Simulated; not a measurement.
## Fe3Ge: which magnetic order is lowest

Does Fe3Ge prefer parallel or opposed moments?

Method: PBE; plane-wave spin-polarised DFT, collinear, PAW, self-consistent single point; PAW set soft_1.

### 1. Starting point

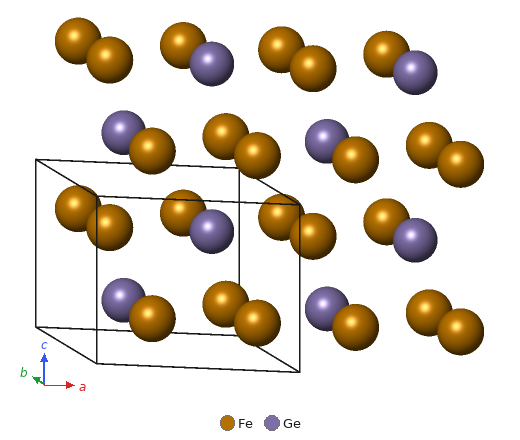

The starting structure, seen slightly off an axis (iron orange, germanium purple). 2×1×2 cells are drawn.

### 2. Order 1, typed as ferro ++++++

The first start has every moment pointing the same way.

Input file input.yaml:

```yaml
crystal:
  lattice:
    - [5.169, 0.0, 0.0]
    - [-2.5845, 4.4764853122, 0.0]
    - [0.0, 0.0, 4.222]
  atoms:
    - { symbol: Fe, position: [0.839, 0.678, 0.25], spin: 2.8 }
    - { symbol: Fe, position: [0.161, 0.839, 0.75], spin: 2.8 }
    - { symbol: Fe, position: [0.322, 0.161, 0.25], spin: 2.8 }
    - { symbol: Fe, position: [0.161, 0.322, 0.75], spin: 2.8 }
    - { symbol: Fe, position: [0.839, 0.161, 0.25], spin: 2.8 }
    - { symbol: Fe, position: [0.678, 0.839, 0.75], spin: 2.8 }
    - { symbol: Ge, position: [0.3333333333, 0.6666666667, 0.25] }
    - { symbol: Ge, position: [0.6666666667, 0.3333333333, 0.75] }
magnetization:
  spin_polarized: true
kpoints:
  mp_grid: { grid: [8, 8, 8] }
hamiltonian:
  xc: pbe
  pseudopotentials: { kind: paw, paw: { folder: soft_1 } }
scf:
  occupations: { method: fermi_dirac, width: 0.05 }
  lower_state_search: "off"
checkpoint:
  write: ground.run
  compress: false
  write_wavefunctions: false
  write_every: 100000
```

Started as:

```
$ dft run input.yaml --threads 8 --pin off --max-ram 15360MiB --backend cpu --events-out ev --progress --plain --runs-dir out
```

Numbers of over 12 decimals in the logs are rounded to 6 here.

Log:

```text
Engine: dft, aarch64-unknown-linux-gnu
Pseudopotentials: kind: paw
Pseudopotential: Fe, paw, valence charge 16, recommended cutoff 420 eV (normal), soft_1/Fe.paw
Pseudopotential: Ge, paw, valence charge 14, recommended cutoff 420 eV (normal), soft_1/Ge.paw
Functional definition: PBE
  parameter kappa = 0.804
  parameter beta = 0.066725
  exchange = pbe_x(kappa = kappa, mu = beta*pi^2/3)
  correlation = pbe_c(beta = beta)
Crystal: 8 atoms, lattice volume = 97.693 Å³
Basis set: ecut = 420 eV, 1881 PW (Γ)
Bands: 85, of which v1, the nominal top of the filled ones, is band 62 counted from 1 (61 counted from 0)
Symmetry: 24 space group operations
Space group: P63/mmc (ITA 194), of the structure as read, at distance tolerance 4.6e-5 Å
Magnetic group: BNS 194.263 (UNI 1493), of the structure as read, at distance tolerance 4.6e-5 Å
k-points: 50 of 512
Non-local potential: Fe, projectors of the file, l = 0: 3, l = 1: 2, l = 2: 3, l = 3: 1
Non-local potential: Ge, projectors of the file, l = 0: 2, l = 1: 2, l = 2: 3, l = 3: 1
PAW form: soft (Blöchl's): semilocal exchange-correlation on the pseudo side does not see the compensation charge
PAW one-centre angular grid: Fe, 590 points (default); XC on 64 Gauss nodes
PAW one-centre angular grid: Ge, 590 points (default); XC on 64 Gauss nodes
Initial density: superposition of atomic densities (chi_scale 0.1, normalization cell)
Starting moments: Σ|m| = 16.8 μB on 6 of 8 sites
Initial wavefunctions: pseudopotential atomic-orbital guess
Functional: x = pbe(κ = 0.804, μ = 0.219515), c = pbe(β = 0.066725)
SCF iter   1: F=—  HF=-35473.465462 eV  |F-HF|=—  |Δ(HF+E_count)|=         —  Δρ=4.79e-2 (↑3.76e-2 ↓4.79e-2)  dr2=3.88e0  dr2_m=1.22e0  M=13.508 μB ∫|m|=14.037 μB  β_m=0.30  ethr=3.10e-3  ⟨swp⟩=4.8  Hψ=26265  notcnv=0  defer=198
preconditioner: auto → Kerker (q_TF=auto, 2.839 Å⁻¹)  [metal: Δε(μ)=0.002 eV  Ē_g=13.349 eV  σ=0.050 eV  W_gap=0.01  n_scr=32 (ndim 8)  ℏωp=32.8 eV  f_vac=0.000  D(μ)=6.24/eV (n_scr^D=70)]
spin=Collinear: Kerker preconditioning applied to the charge; magnetization (m = ρ↑ − ρ↓) channel mixes plain (no charge-response kernel on spin).
SCF iter   2: F=—  HF=-35473.553519 eV  |F-HF|=—  |Δ(HF+E_count)|=   8.81e-2  Δρ=3.41e-2 (↑3.41e-2 ↓3.28e-2)  dr2=2.17e0  dr2_m=7.21e-1  M=13.324 μB ∫|m|=13.972 μB  β_m=0.30  ethr=3.10e-3  ⟨swp⟩=2.0  Hψ=10941  notcnv=0  defer=954
SCF iter   3: F=—  HF=-35473.326171 eV  |F-HF|=—  |Δ(HF+E_count)|=   2.27e-1  Δρ=2.18e-2 (↑2.18e-2 ↓2.07e-2)  dr2=3.26e-1  dr2_m=3.70e-1  M=13.262 μB ∫|m|=13.993 μB  β_m=0.30  ethr=1.75e-3  ⟨swp⟩=2.0  Hψ=11544  notcnv=0  defer=954
SCF iter   4: F=—  HF=-35473.422429 eV  |F-HF|=—  |Δ(HF+E_count)|=   9.63e-2  Δρ=1.54e-2 (↑1.45e-2 ↓1.54e-2)  dr2=1.33e-2  dr2_m=1.93e-1  M=13.206 μB ∫|m|=14.003 μB  β_m=0.30  ethr=2.63e-4  ⟨swp⟩=2.2  Hψ=12884  notcnv=0  defer=954
SCF iter   5: F=—  HF=-35473.499356 eV  |F-HF|=—  |Δ(HF+E_count)|=   7.69e-2  Δρ=1.16e-2 (↑1.10e-2 ↓1.16e-2)  dr2=3.14e-3  dr2_m=1.12e-1  M=13.127 μB ∫|m|=13.981 μB  β_m=0.30  ethr=1.07e-5  ⟨swp⟩=2.5  Hψ=14377  notcnv=0  defer=939
SCF iter   6: F=—  HF=-35473.551165 eV  |F-HF|=—  |Δ(HF+E_count)|=   5.18e-2  Δρ=8.70e-3 (↑8.70e-3 ↓8.39e-3)  dr2=5.59e-4  dr2_m=6.52e-2  M=13.071 μB ∫|m|=13.966 μB  β_m=0.30  ethr=2.53e-6  ⟨swp⟩=2.0  Hψ=15180  notcnv=0  defer=942
SCF iter   7: F=—  HF=-35473.579695 eV  |F-HF|=—  |Δ(HF+E_count)|=   2.85e-2  Δρ=6.51e-3 (↑6.51e-3 ↓6.45e-3)  dr2=1.95e-4  dr2_m=3.75e-2  M=13.030 μB ∫|m|=13.957 μB  β_m=0.30  ethr=4.51e-7  ⟨swp⟩=2.0  Hψ=13959  notcnv=0  defer=942
Mixer restart at iter 7: flushing history
spin-set hold released at iteration 7 (site moments contracting): the magnetisation degrees of freedom join the quasi-Newton model from the next iteration; the mixer history was flushed
SCF iter   8: F=—  HF=-35473.596532 eV  |F-HF|=—  |Δ(HF+E_count)|=   1.68e-2  Δρ=4.92e-3 (↑4.91e-3 ↓4.92e-3)  dr2=1.51e-4  dr2_m=2.16e-2  M=13.001 μB ∫|m|=13.951 μB  β_m=0.65  ethr=1.57e-7  ⟨swp⟩=2.1  Hψ=14031  notcnv=0  defer=941
SCF iter   9: F=—  HF=-35473.618549 eV  |F-HF|=—  |Δ(HF+E_count)|=   2.20e-2  Δρ=3.08e-4 (↑9.95e-5 ↓3.08e-4)  dr2=3.91e-5  dr2_m=2.23e-5  M=12.917 μB ∫|m|=13.936 μB  β_m=0.82  ethr=1.22e-7  ⟨swp⟩=3.2  Hψ=17759  notcnv=0  defer=941
SCF iter  10: F=—  HF=-35473.618631 eV  |F-HF|=—  |Δ(HF+E_count)|=   8.17e-5  Δρ=1.60e-4 (↑1.60e-4 ↓1.04e-4)  dr2=3.05e-5  dr2_m=5.11e-6  M=12.916 μB ∫|m|=13.934 μB  β_m=0.82  ethr=3.15e-8  ⟨swp⟩=2.0  Hψ=12821  notcnv=0  defer=941
SCF iter  11: F=—  HF=-35473.618636 eV  |F-HF|=—  |Δ(HF+E_count)|=   5.89e-6  Δρ=1.18e-4 (↑1.14e-4 ↓1.18e-4)  dr2=3.85e-5  dr2_m=2.10e-7  M=12.915 μB ∫|m|=13.934 μB  β_m=0.64  ethr=2.46e-8  ⟨swp⟩=2.0  Hψ=13722  notcnv=0  defer=941
SCF iter  12: F=—  HF=-35473.618628 eV  |F-HF|=—  |Δ(HF+E_count)|=   8.27e-6  Δρ=3.51e-5 (↑2.29e-5 ↓3.51e-5)  dr2=2.54e-6  dr2_m=7.62e-8  M=12.914 μB ∫|m|=13.933 μB  β_m=0.63  ethr=2.46e-8  ⟨swp⟩=2.0  Hψ=9831  notcnv=0  defer=941
SCF iter  13: F=—  HF=-35473.618628 eV  |F-HF|=—  |Δ(HF+E_count)|=   6.32e-7  Δρ=1.00e-5 (↑6.66e-6 ↓1.00e-5)  dr2=1.37e-7  dr2_m=2.78e-8  M=12.914 μB ∫|m|=13.933 μB  β_m=0.78  ethr=2.05e-9  ⟨swp⟩=2.0  Hψ=11325  notcnv=0  defer=941
SCF iter  14: F=-35473.618628 eV  HF=-35473.618628 eV  |F-HF|=7.30e-9  |Δ(HF+E_count)|=   4.97e-8  Δρ=3.04e-6 (↑3.04e-6 ↓1.23e-6)  dr2=9.85e-9  dr2_m=1.62e-9  M=12.914 μB ∫|m|=13.933 μB  ethr=8.06e-11  ⟨swp⟩=2.2  Hψ=15519  notcnv=0
SCF 1 converged in 14 iterations: F = -35473.618628 eV  dr2 = 9.85e-9
  greatest PAW one-centre occupation: 1.001 electrons in one spin orbital (limit 2), on the Fe atom at site 4 (counted from 0), in its partial waves of l = 1
SCF converged after 14 iterations
Magnetization: 12.9143 μB (68.4572 up, 55.5428 down)
Absolute magnetization: 13.9348 μB (∫|ρ↑−ρ↓|, with the PAW one-centre terms)
Spin contamination: 0.2481 ħ² per cell (⟨S²⟩ above its minimum at these occupations)
Per-site moments (μB) at R_I (Å): [(2.205834, 1.029859), (2.205834, 1.029859), (2.205834, 1.029859), (2.205834, 1.029859), (2.205834, 1.029859), (2.205834, 1.029859), (-0.116204, 1.066312), (-0.116204, 1.066312)]
Free energy (F): -35473.618628 eV
Harris-Foulkes:  -35473.618628 eV  (|F-HF|=7.30e-9)
Internal energy: -35473.584328 eV  (E = F + TS)
E sigma→0 (E₀):  -35473.601478 eV
Entropy (-TS):   -0.034300 eV (-4.287 meV/atom)
Fermi energy:    17.728950 eV
--- Per-component energies (eV) ---
  E_band       = -1426.455339
  E_kinetic    = 2173.597957
  E_local      = -16455.648891  (includes V_loc(G=0)·N_el)
  E_nonlocal   = 2185.066929
  E_hartree    = 7102.742585
  E_xc         = -807.640922
  E_vxc        = -984.067449  (∫ρ·V_xc dr)
  E_paw        = -12328.139020  (= ΣΔE_a)
  E_vpaw       = -2550.897113  (= ΣTr[D̂ρ^β])
  E_aug_tail   = -0.006218  (compensation charges beyond the density's cutoff)
  E_ewald      = -17343.556747
  E_smearing   = -0.034300  (= −TS)
  E_closure    = 0.000000  (closes the sum)
  Σ components = -35473.618628   (vs F -35473.618628, Δ=0.00e0)
```

Wall time 9.3 s (8 threads of Arm Neoverse V2, shared host); peak memory 1 GiB; 63 s of CPU time.

The column dr2 measures how far the density is from self-consistency, as an energy; F and HF (Harris–Foulkes) agree once it is small.

Site moment by atom:

```
atom  site moment (μB)
 Fe1              2.21
 Fe2              2.21
 Fe3              2.21
 Fe4              2.21
 Fe5              2.21
 Fe6              2.21
 Ge7             -0.12
 Ge8             -0.12
```

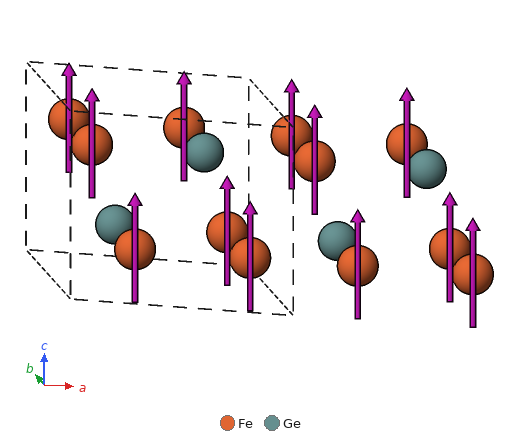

Site moment as arrows, the longest 2.21 μB. Up and down stand for the sign. Arrows give size and sign along the axis of quantisation, drawn up and down the page. 2×1×1 cells are drawn.

The run ends ferromagnetic, with moments up to 2.21 μB.

### 3. Order 2, typed as antiferro +++−−−

Opposed moments come next; the k mesh has the same density, so that energies compare.

input.yaml, the sections that differ from step 2:

```yaml
crystal:
  lattice:
    - [5.169, 0.0, 0.0]
    - [-2.5845, 4.4764853122, 0.0]
    - [0.0, 0.0, 4.222]
  atoms:
    - { symbol: Fe, position: [0.839, 0.678, 0.25], spin: 2.8 }
    - { symbol: Fe, position: [0.161, 0.839, 0.75], spin: 2.8 }
    - { symbol: Fe, position: [0.322, 0.161, 0.25], spin: 2.8 }
    - { symbol: Fe, position: [0.161, 0.322, 0.75], spin: -2.8 }
    - { symbol: Fe, position: [0.839, 0.161, 0.25], spin: -2.8 }
    - { symbol: Fe, position: [0.678, 0.839, 0.75], spin: -2.8 }
    - { symbol: Ge, position: [0.3333333333, 0.6666666667, 0.25] }
    - { symbol: Ge, position: [0.6666666667, 0.3333333333, 0.75] }
output:
  write_density: true
  write_potential: true
  elf: true
  volumetric_format: npy
# magnetization, kpoints, hamiltonian, scf, checkpoint: as in step 2
```

Log:

```text
[...]
Crystal: 8 atoms, lattice volume = 97.693 Å³
Basis set: ecut = 420 eV, 1881 PW (Γ)
Bands: 85, of which v1, the nominal top of the filled ones, is band 62 counted from 1 (61 counted from 0)
Symmetry: 4 space group operations
[...]
k-points: 105 of 512 (time reversal used)
[...]
Starting moments: Σ|m| = 16.8 μB on 6 of 8 sites
Starting magnetic order: antiferromagnet; an inversion exchanges its spin sublattices: spin-degenerate at every k-point
[...]
iter 1 solved again at ethr=2.66e-3 eV; its pass at ethr=3.10e-3 eV (dr2=3.30e0 eV) is discarded
[...]
SCF iter  25: F=-35472.692801 eV  HF=-35472.692801 eV  |F-HF|=1.82e-8  |Δ(HF+E_count)|=   5.36e-9  Δρ=3.97e-6 (↑1.54e-6 ↓3.97e-6)  dr2=2.12e-8  dr2_m=3.77e-9  M=-0.000 μB ∫|m|=12.522 μB  ethr=8.06e-11  ⟨swp⟩=6.4  Hψ=59805  notcnv=0
SCF 1 converged in 25 iterations: F = -35472.692801 eV  dr2 = 2.12e-8
[...]
SCF converged after 25 iterations
Magnetization: -0.0000 μB (62.0000 up, 62.0000 down)
Absolute magnetization: 12.5281 μB (∫|ρ↑−ρ↓|, with the PAW one-centre terms)
[...]
Per-site moments (μB) at R_I (Å): [(2.028604, 1.029859), (1.915586, 1.029859), (2.028604, 1.029859), (-2.028597, 1.029859), (-1.915607, 1.029859), (-2.028597, 1.029859), (0.00068, 1.066312), (-0.000680241, 1.066312)]
Free energy (F): -35472.692801 eV
[...]
Internal energy: -35472.619643 eV  (E = F + TS)
E sigma→0 (E₀):  -35472.656222 eV
Entropy (-TS):   -0.073158 eV (-9.145 meV/atom)
Fermi energy:    17.615188 eV
[...]
--- Band table (eV; the first three rows and the last of 210) ---
  k-point 0 ↑: bands = [... 58 lower, 16.7620, 17.4794, 17.7700, 17.7859, 18.1220, 18.1651, 18.2901, 18.6294, ... 19 higher]
  k-point 1 ↑: bands = [... 58 lower, 16.7225, 17.3808, 17.6919, 17.7425, 18.0818, 18.1290, 18.2486, 18.5638, ... 19 higher]
  k-point 2 ↑: bands = [... 58 lower, 16.6525, 17.1132, 17.4787, 17.5966, 18.0127, 18.0199, 18.2131, 18.3215, ... 19 higher]
  k-point 104 ↓: bands = [... 58 lower, 16.7985, 17.1273, 17.1760, 17.5635, 17.8996, 17.9005, 18.1170, 18.2477, ... 19 higher]
```

It took 53 s on 8 threads; peak memory 1.5 GiB.

Site moment by atom:

```csv
atom,site moment (μB)
Fe1,2.03
Fe2,1.92
Fe3,2.03
Fe4,-2.03
Fe5,-1.92
Fe6,-2.03
Ge7,0.00
Ge8,0.00
```

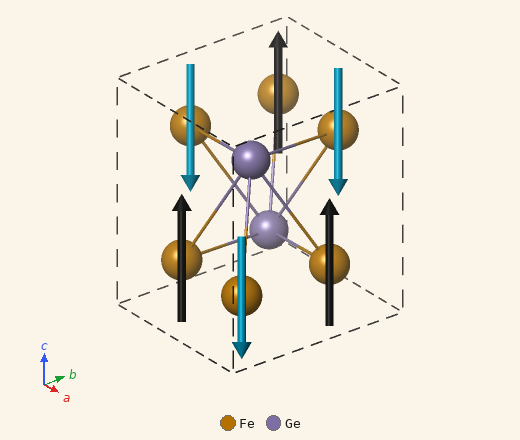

Site moment as arrows, the longest 2.03 μB. Up and down stand for the sign. Arrows give size and sign along the axis of quantisation, drawn up and down the page. The two directions have two colours.

The run ends antiferromagnetic, with moments up to 2.03 μB, 116 meV an atom above the first run in free energy.

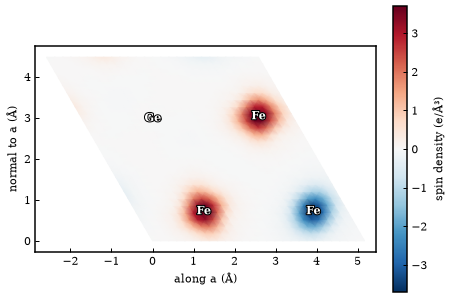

Spin density in the ab plane at fractional z = 0.250, with atoms of Fe and Ge within 0.2 Å of it.

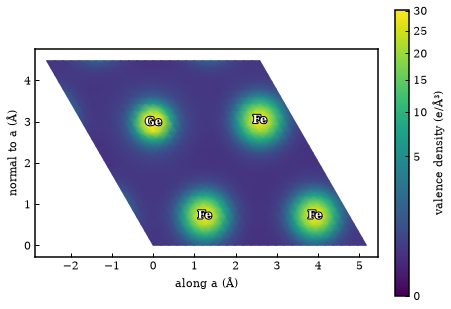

Valence density in the ab plane at fractional z = 0.250, with atoms of Fe and Ge within 0.2 Å of it. It is the smooth field of the valence electrons, not physical close to the nuclei. The colour scale is stretched toward low values.

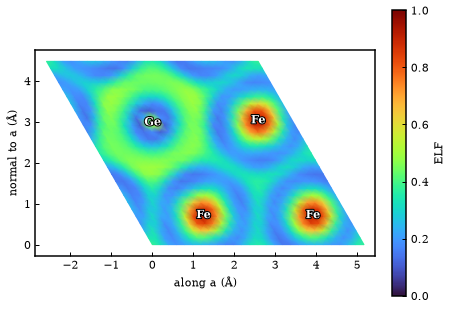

ELF in the ab plane at fractional z = 0.250, with atoms of Fe and Ge within 0.2 Å of it. It is the smooth field of the valence electrons, not physical close to the nuclei.

### 4. Start 3: antiferro +−+−+−

A self-consistent run from these starting moments shows which magnetic state they lead to.

input.yaml, the sections that differ from step 3:

```yaml
crystal:
  lattice:
    - [5.169, 0.0, 0.0]
    - [-2.5845, 4.4764853122, 0.0]
    - [0.0, 0.0, 4.222]
  atoms:
    - { symbol: Fe, position: [0.839, 0.678, 0.25], spin: 2.8 }
    - { symbol: Fe, position: [0.161, 0.839, 0.75], spin: -2.8 }
    - { symbol: Fe, position: [0.322, 0.161, 0.25], spin: 2.8 }
    - { symbol: Fe, position: [0.161, 0.322, 0.75], spin: -2.8 }
    - { symbol: Fe, position: [0.839, 0.161, 0.25], spin: 2.8 }
    - { symbol: Fe, position: [0.678, 0.839, 0.75], spin: -2.8 }
    - { symbol: Ge, position: [0.3333333333, 0.6666666667, 0.25] }
    - { symbol: Ge, position: [0.6666666667, 0.3333333333, 0.75] }
# magnetization, kpoints, hamiltonian, scf, checkpoint: as in step 3
# output: removed
```

Log:

```text
[...]
Crystal: 8 atoms, lattice volume = 97.693 Å³
Basis set: ecut = 420 eV, 1881 PW (Γ)
Bands: 85, of which v1, the nominal top of the filled ones, is band 62 counted from 1 (61 counted from 0)
Symmetry: 12 space group operations
[...]
k-points: 50 of 512 (time reversal used)
[...]
Starting moments: Σ|m| = 16.8 μB on 6 of 8 sites
[...]
Per-site moments (μB) at R_I (Å): [(2.002208, 1.029859), (-2.002208, 1.029859), (2.002208, 1.029859), (-2.002208, 1.029859), (2.002208, 1.029859), (-2.002208, 1.029859), (-0.00918409, 1.066312), (0.00918406, 1.066312)]
Free energy (F): -35472.785640 eV
[...]
Internal energy: -35472.718161 eV  (E = F + TS)
E sigma→0 (E₀):  -35472.751901 eV
Entropy (-TS):   -0.067479 eV (-8.435 meV/atom)
Fermi energy:    17.733418 eV
[...]
[key lines of the parts left out:]
SCF converged after 17 iterations
Magnetization: -0.0000 μB (62.0000 up, 62.0000 down)
```

Elapsed: 19 s, on 8 threads; peak memory 1 GiB; 2.4 min of CPU time.

Site moment by atom:

```
atom  site moment (μB)
 Fe1              2.00
 Fe2             -2.00
 Fe3              2.00
 Fe4             -2.00
 Fe5              2.00
 Fe6             -2.00
 Ge7             -0.01
 Ge8              0.01
```

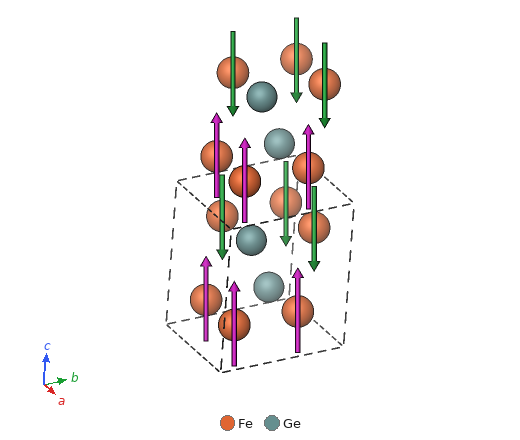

Site moment as arrows, the longest 2.00 μB. Up and down stand for the sign. Arrows give size and sign along the axis of quantisation, drawn up and down the page. The two directions have two colours. 1×1×2 cells are drawn.

The run ends antiferromagnetic, with moments up to 2.00 μB, 104 meV an atom above the first run in free energy.

(Part 1 of 2 ends here.)

[Logs and program files are shortened in this print: banners, set-up blocks, solver, clock and traceback lines can be left out without a mark of their own.]

[Logs are printed without paths, hosts, clocks, repeated set-up lines and the standing remarks that a program may print on its own settings, such as how far it seeks lower states.]

[Hosts, paths, dates, database ids (printed as entryN), source tags and the programs' standing remarks are cut or masked in the printed files.]

[Where a cell is said to come from a database of computed structures, the database is the Materials Project.]
